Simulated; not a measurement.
# AlGaN₂: crystal structure

AlGaN₂ (space group P4̄m2, No. 115); a = 3.115 Å and c = 4.384 Å. This is the relaxed structure, by LDA.

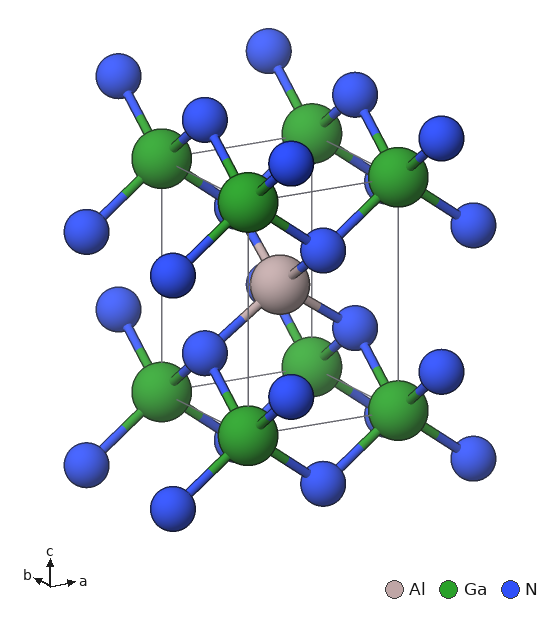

The frame is the conventional cell. Atoms beyond the cell are drawn where they complete the neighbours of those inside.

Around each Al lie four N, at the corners of a tetrahedron, 1.88 Å away. Each Ga has four N neighbours, 1.93 Å away, at the corners of a tetrahedron. The AlN₄ tetrahedra share corners with one another. The GaN₄ tetrahedra share corners with one another. Each N is bound to two Al and two Ga. The bonds link all atoms into one three-dimensional net.

The conventional cell holds 1 formula unit in 42.5 Å³, which makes a density of 4.87 g/cm³. The structure is taken as given: this run doesn't tell whether it is the form that the compound takes at room conditions.

The run (cell relaxation, LDA, AlGaN2, 4 atoms, k-mesh 8×8×6, cutoff 420 eV) took 2.2 s on 4 threads of Arm Neoverse V2, shared host.
